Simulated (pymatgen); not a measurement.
# The Debye–Waller factor in a powder pattern: SrBiIO₂

SrBiIO₂ in the orthorhombic space group Cmcm, a = 5.872 Å, b = 13.534 Å and c = 5.736 Å. The lines were computed for Cu Kα radiation (1.5418 Å) by kinematic theory, once with the atoms at rest and then with B factors that average 0.68 Å², 1.35 Å² and 2.70 Å². Each pattern is scaled to its strongest line; the right panel compares each line with its height for atoms at rest, relative to the line at the lowest angle.

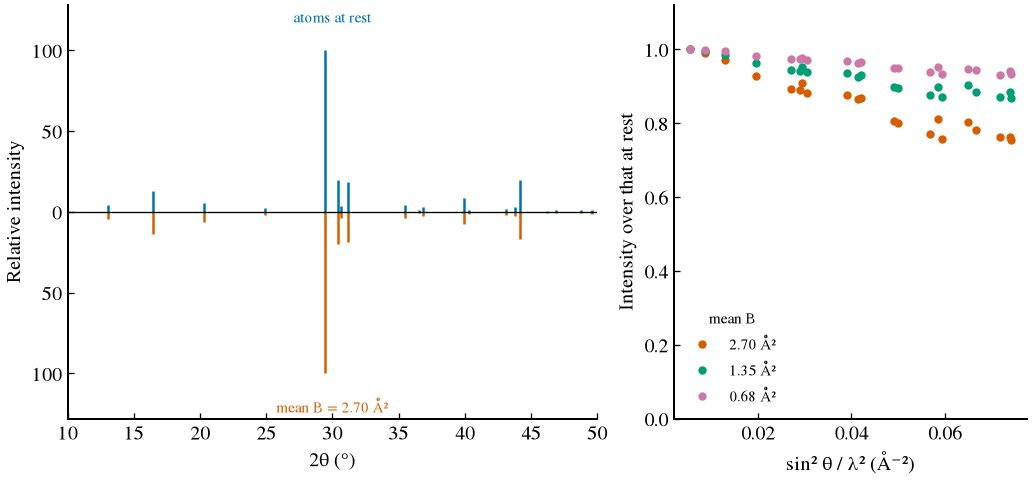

Thermal motion leaves every line where it is and weakens it by exp(−2B sin² θ/λ²), the more the higher the angle. (170) at 49.64°, the line at the highest angle that all runs share, keeps 76 % of its intensity when B averages 2.70 Å², measured against (020) at 13.08°. The formula with that mean B gives 69 %. The difference comes from the atoms' unlike B factors, which weigh differently in each line.

Measured cost of the runs behind these results (pymatgen, X-ray powder pattern, SrBiIO2): 4 runs, 1.5 to 1.6 s each, on 1 thread of Arm Neoverse V1, shared host.
